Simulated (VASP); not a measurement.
# A VASP study of MnB4 (rev-vdW-DF2 + U): structure first, properties next

What structure does MnB4 take at this level, and what are its properties? The steps: full relaxation (rev-vdW-DF2 + U), density, ELF and potential (rev-vdW-DF2 + U), band structure (rev-vdW-DF2 + U), total and projected DOS (rev-vdW-DF2 + U), volume scan with rev-vdW-DF2 + U, fit for rev-vdW-DF2 + U and ionic relaxation at fixed cell (rev-vdW-DF2 + U), changed input. The start is a computed cell from the Materials Project.

Main program and level: VASP 6.6.1; rev-vdW-DF2, DFT+U (Mn d 3 eV), spin-polarised from a ferromagnetic start; plane waves and PAW (Mn_pv, B).

## (1) The structure

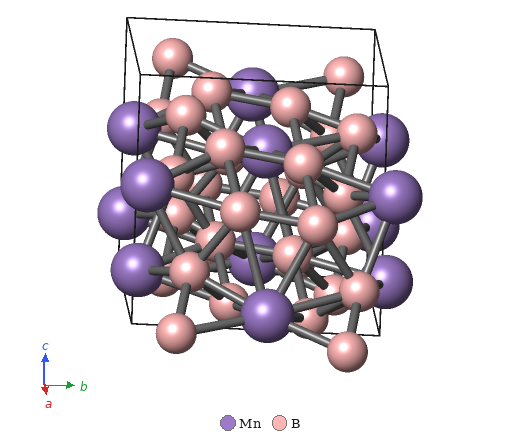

The starting structure, seen slightly off an axis (manganese light purple, boron pink). 2×1×1 cells are drawn. Some periodic images of atoms are drawn too.

## (2) Full relaxation (rev-vdW-DF2 + U)

Properties are meant for the cell that this level of theory prefers, so cell and atoms are relaxed first (ISIF = 3) until forces and stress are small; EDIFFG sets the threshold. rev-vdW-DF2 revises the exchange of vdW-DF2 for solids. LUSE_VDW switches on a nonlocal correlation term for dispersion. A Hubbard U penalises fractional filling of the localised shell, which semilocal functionals favour.

Input file INCAR:

```
SYSTEM = MnB4
PREC = Accurate
ENCUT = 420
EDIFF = 1E-06
NELM = 100
ISMEAR = 0
SIGMA = 0.05
LREAL = .FALSE.
ALGO = Normal
GGA = MK
AGGAC = 0
LUSE_VDW = .TRUE.
PARAM1 = 0.1234
PARAM2 = 0.711357
ZAB_VDW = -1.8867
LASPH = .TRUE.
NBANDS = 90
ISPIN = 2
MAGMOM = 4 4 4 4 0 0 0 0 0 0 0 0 0 0 0 0 0 0 0 0
LDAU = .TRUE.
LDAUTYPE = 2
LDAUL = 2 -1
LDAUU = 3 0
LDAUJ = 0 0
LDAUPRINT = 1
LMAXMIX = 4
LORBIT = 11
LWAVE = .FALSE.
LCHARG = .FALSE.
KPAR = 8
IBRION = 2
NSW = 60
ISIF = 3
EDIFFG = -0.01
```

Input file POSCAR:

```
MnB4
1.0
    5.4217199070      0.0000000000      0.0000000000
    0.0000000000      5.3265637000      0.0000000000
   -2.2895714223      0.0000000000      4.9512952691
Mn B
4 16
Direct
    0.2713321100      0.0005863200      0.2776960400
    0.7286678900      0.5005863200      0.2223039600
    0.7286678900      0.9994136800      0.7223039600
    0.2713321100      0.4994136800      0.7776960400
    0.8706047000      0.8186353000      0.1255055300
    0.1293953000      0.3186353000      0.3744944700
    0.1293953000      0.1813647000      0.8744944700
    0.8706047000      0.6813647000      0.6255055300
    0.3647823400      0.8129221200      0.6380066100
    0.6352176600      0.3129221200      0.8619933900
    0.6352176600      0.1870778800      0.3619933900
    0.3647823400      0.6870778800      0.1380066100
    0.6706824200      0.8701090200      0.3243663100
    0.3293175800      0.3701090200      0.1756336900
    0.3293175800      0.1298909800      0.6756336900
    0.6706824200      0.6298909800      0.8243663100
    0.1632731600      0.8707087400      0.8417866400
    0.8367268400      0.3707087400      0.6582133600
    0.8367268400      0.1292912600      0.1582133600
    0.1632731600      0.6292912600      0.3417866400
```

Input file KPOINTS:

```
Automatic mesh
0
Gamma
5 4 5
0 0 0
```

The projector-augmented-wave data sets are Mn_pv and B (PBE family, release 64).

Command:

```console
mpirun -np 8 vasp_std
```

What it wrote:

```text
[banner, memory and clock lines left out]
running    8 mpi-ranks, on    1 nodes
 distrk:  each k-point on    1 cores,    8 groups
 distr:  one band on    1 cores,    1 groups

 POSCAR found type information on POSCAR MnB
 POSCAR found :  2 types and      20 ions
|                                                                             |
|           W    W    AA    RRRRR   N    N  II  N    N   GGGG   !!!           |
|           W    W   A  A   R    R  NN   N  II  NN   N  G    G  !!!           |
|           W    W  A    A  R    R  N N  N  II  N N  N  G       !!!           |
|           W WW W  AAAAAA  RRRRR   N  N N  II  N  N N  G  GGG   !            |
|           WW  WW  A    A  R   R   N   NN  II  N   NN  G    G                |
|           W    W  A    A  R    R  N    N  II  N    N   GGGG   !!!           |
|                                                                             |
|     For optimal performance we recommend to set                             |
|       NCORE = 2 up to number-of-cores-per-socket                            |
|     NCORE specifies how many cores store one orbital (NPAR=cpu/NCORE).      |
|     This setting can greatly improve the performance of VASP for DFT.       |
|     The default, NCORE=1 might be grossly inefficient on modern             |
|     multi-core architectures or massively parallel machines. Do your        |
|     Unfortunately you need to use the default for GW and RPA                |
|     calculations (for HF NCORE is supported but not extensively tested      |
|     yet).                                                                   |
|                                                                             |

|                                                                             |
|               ----> ADVICE to this user running VASP <----                  |
|                                                                             |
|     You have switched on vdW-DFT.                                           |
|     This routine was written and supplied by Jiri Klimes. We recommend      |
|     that you carefully read and cite the following publications:            |
|       J. Klimes, D.R. Bowler, A. Michelides                                 |
|          J. Phys.: Cond Matt. 22 022201 (2010)                              |
|       J. Klimes, D.R. Bowler, A. Michelides                                 |
|          Phys. Rev. B. 83, 195131 (2011)                                    |
|     and references therein.                                                 |
|                                                                             |

|                                                                             |
|               ----> ADVICE to this user running VASP <----                  |
|                                                                             |
|     You have a (more or less) 'large supercell' and for larger cells it     |
|     might be more efficient to use real-space projection operators.         |
|     Therefore, try LREAL= Auto in the INCAR file.                           |
|     Mind: For very accurate calculation, you might also keep the            |
|     reciprocal projection scheme (i.e. LREAL=.FALSE.).                      |
|                                                                             |

|                                                                             |
|               ----> ADVICE to this user running VASP <----                  |
|                                                                             |
|     You enforced a specific xc type in the INCAR file but a different       |
|     [... a line on the potential file left out ...]
|     I HOPE YOU KNOW WHAT YOU ARE DOING!                                     |
|                                                                             |

 LDA part: xc-table for (Slater+PW92), standard interpolation
 POSCAR, INCAR and KPOINTS ok, starting setup
 FFT: planning ... GRIDC
 FFT: planning ... GRID_SOFT
 FFT: planning ... GRID
 WAVECAR not read
 entering main loop
       N       E                     dE             d eps       ncg     rms          rms(c)
DAV:   1     0.945111817761E+03    0.94511E+03   -0.41126E+04 14336   0.108E+03
DAV:   2    -0.444122162319E+02   -0.98952E+03   -0.90516E+03 14040   0.341E+02
DAV:   3    -0.132280037164E+03   -0.87868E+02   -0.83009E+02 15560   0.111E+02
DAV:   4    -0.134504894756E+03   -0.22249E+01   -0.21957E+01 16872   0.169E+01
DAV:   5    -0.134526265967E+03   -0.21371E-01   -0.21336E-01 16552   0.166E+00    0.670E+01
DAV:   6    -0.163104564034E+03   -0.28578E+02   -0.15608E+02 15634   0.975E+01    0.755E+01
DAV:   7    -0.114813425660E+03    0.48291E+02   -0.12812E+02 16152   0.973E+01    0.149E+01
DAV:   8    -0.115097656273E+03   -0.28423E+00   -0.98939E+00 17070   0.113E+01    0.752E+00
DAV:   9    -0.115199070586E+03   -0.10141E+00   -0.56265E-01 15864   0.322E+00    0.405E+00
DAV:  10    -0.115268044601E+03   -0.68974E-01   -0.27784E-01 16708   0.264E+00    0.174E+00
DAV:  11    -0.115284604249E+03   -0.16560E-01   -0.60645E-02 16034   0.108E+00    0.672E-01
DAV:  12    -0.115297082872E+03   -0.12479E-01   -0.22734E-02 18412   0.450E-01    0.619E-01
DAV:  13    -0.115305776170E+03   -0.86933E-02   -0.61336E-02 19522   0.733E-01    0.290E-01
DAV:  14    -0.115307252334E+03   -0.14762E-02   -0.48219E-03 15704   0.313E-01    0.108E-01
DAV:  15    -0.115307448277E+03   -0.19594E-03   -0.26002E-04 15922   0.696E-02    0.600E-02
DAV:  16    -0.115307544223E+03   -0.95945E-04   -0.91139E-05 18148   0.424E-02    0.353E-02
DAV:  17    -0.115307569680E+03   -0.25457E-04   -0.52917E-05 16006   0.263E-02    0.167E-02
DAV:  18    -0.115307573524E+03   -0.38447E-05   -0.10364E-05 12910   0.108E-02    0.782E-03
DAV:  19    -0.115307574702E+03   -0.11779E-05   -0.19254E-06  7984   0.557E-03    0.344E-03
DAV:  20    -0.115307574884E+03   -0.18207E-06   -0.53727E-07  7780   0.295E-03
   1 F= -.11530757E+03 E0= -.11530707E+03  d E =-.115308E+03  mag=     0.0002
 curvature:   0.00 expect dE= 0.000E+00 dE for cont linesearch  0.000E+00
 trial: gam= 0.00000 g(F)=  0.126E-01 g(S)=  0.214E-01 ort = 0.000E+00 (trialstep = 0.100E+01)
 search vector abs. value=  0.340E-01
 bond charge predicted
       N       E                     dE             d eps       ncg     rms          rms(c)
DAV:   1    -0.115419549731E+03   -0.11198E+00   -0.25704E+00 18898   0.180E+01    0.421E+00
DAV:   2    -0.115758305752E+03   -0.33876E+00   -0.17204E+00 16412   0.102E+01    0.655E+00
DAV:   3    -0.115323038572E+03    0.43527E+00   -0.65199E-01 15708   0.690E+00    0.946E-01
DAV:   4    -0.115318651071E+03    0.43875E-02   -0.27852E-02 15814   0.725E-01    0.434E-01
DAV:   5    -0.115317036161E+03    0.16149E-02   -0.32047E-03 17776   0.340E-01    0.957E-02
DAV:   6    -0.115317075688E+03   -0.39528E-04   -0.65699E-04 15634   0.146E-01    0.461E-02
DAV:   7    -0.115317100054E+03   -0.24366E-04   -0.62651E-05 16584   0.481E-02    0.189E-02
DAV:   8    -0.115317101311E+03   -0.12563E-05   -0.10549E-05 16502   0.237E-02    0.740E-03
DAV:   9    -0.115317101706E+03   -0.39527E-06   -0.22535E-06 10508   0.901E-03
   2 F= -.11531710E+03 E0= -.11531654E+03  d E =-.952682E-02  mag=     0.0000
[... from here on, the cycles between the ionic steps are left out ...]
   3 F= -.11531934E+03 E0= -.11531881E+03  d E =-.117692E-01  mag=    -0.0000
   4 F= -.11532494E+03 E0= -.11532438E+03  d E =-.559293E-02  mag=     0.0000
   5 F= -.11532544E+03 E0= -.11532487E+03  d E =-.609449E-02  mag=    -0.0000
   6 F= -.11532849E+03 E0= -.11532794E+03  d E =-.305529E-02  mag=     0.0000
   7 F= -.11532872E+03 E0= -.11532816E+03  d E =-.327677E-02  mag=     0.0000
   8 F= -.11533071E+03 E0= -.11533017E+03  d E =-.199457E-02  mag=    -0.0000
   9 F= -.11533076E+03 E0= -.11533023E+03  d E =-.204925E-02  mag=    -0.0000
  10 F= -.11533123E+03 E0= -.11533069E+03  d E =-.466426E-03  mag=     0.0000
  11 F= -.11533123E+03 E0= -.11533069E+03  d E =-.466634E-03  mag=    -0.0000
 curvature:  -0.85 expect dE=-0.103E-03 dE for cont linesearch -0.832E-06
 ZBRENT: accuracy reached
 trial: gam= 0.19896 g(F)=  0.757E-04 g(S)=  0.453E-04 ort =-0.345E-04 (trialstep = 0.114E+01)
 search vector abs. value=  0.155E-03
 bond charge predicted
       N       E                     dE             d eps       ncg     rms          rms(c)
DAV:   1    -0.115331431960E+03   -0.20115E-03   -0.11009E-02 17744   0.108E+00    0.197E-01
DAV:   2    -0.115332196105E+03   -0.76414E-03   -0.37474E-03 16532   0.473E-01    0.307E-01
DAV:   3    -0.115331272249E+03    0.92386E-03   -0.16922E-03 15848   0.339E-01    0.482E-02
DAV:   4    -0.115331259857E+03    0.12392E-04   -0.84421E-05 15964   0.416E-02    0.184E-02
DAV:   5    -0.115331256998E+03    0.28590E-05   -0.61130E-06 16852   0.147E-02    0.622E-03
DAV:   6    -0.115331257160E+03   -0.16160E-06   -0.16713E-06 11484   0.749E-03
  12 F= -.11533126E+03 E0= -.11533071E+03  d E =-.259857E-04  mag=     0.0000
 trial-energy change:   -0.000026  1 .order   -0.000042   -0.000130    0.000047
 step:   0.6938(harm=  0.8380)  dis= 0.00037  next Energy=  -115.331267 (dE=-0.361E-04)
 reached required accuracy - stopping structural energy minimisation
```

Elapsed: 19 min, on 8 MPI ranks of Intel Xeon 6975P-C (Granite Rapids), shared host; peak memory 7.2 GiB; 2.5 h of CPU time.

Lines that name or quote the potential files are left out of all logs, and their timing lines are given in words.

[end of part 1 of 9]

[Lines on the potential files, build, host, timing and source positions are cut from VASP's logs without a mark.]

[Logs are printed without paths, hosts, clocks, repeated set-up lines and the standing remarks that a program may print on its own settings, such as how far it seeks lower states.]

[Hosts, paths, dates, database ids (printed as entryN), source tags and the programs' standing remarks are cut or masked in the printed files.]

[A measured line is paired with the nearest computed mode of its activity, which favours agreement.]

[In band tables of VASP the shares of atoms and orbitals are scaled to a sum of 1 inside the atoms' spheres.]
